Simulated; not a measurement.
# Neighbours in HI₃O₈, shell by shell

HI₃O₈ (space group P2₁/c, No. 14), with a = 7.499 Å, b = 7.571 Å, c = 13.518 Å and β = 123.1°. This is the relaxed structure, by PBEsol.

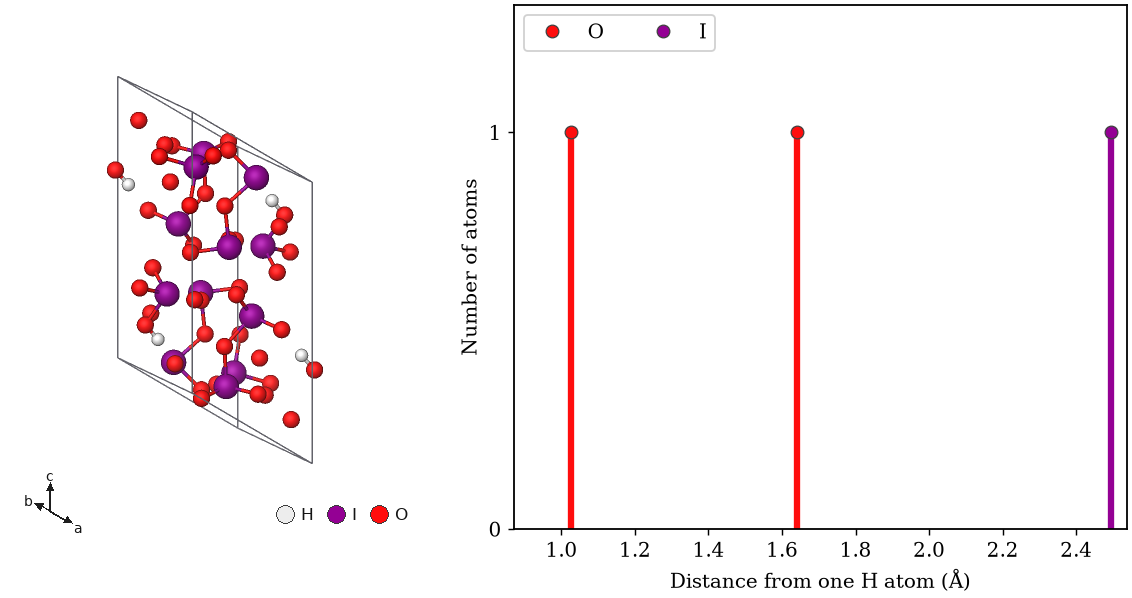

Counting outward from one H, the atoms come in shells: 1 O at 1.03 Å, 1 O at 1.64 Å and 1 I at 2.49 Å. A pair distribution function has its peaks at these distances, each broadened by the atoms' motion.

| distance (Å) | element | atoms |
| --- | --- | --- |
| 1.025 | O | 1 |
| 1.639 | O | 1 |
| 2.493 | I | 1 |

Whether HI₃O₈ takes this structure at room conditions isn't tested here.

Run time: 6.3 min on 4 threads of AMD EPYC 9R45 (Zen 5), shared host (cell relaxation, PBEsol, HI3O8, 48 atoms, k-mesh 4×4×3, cutoff 420 eV).
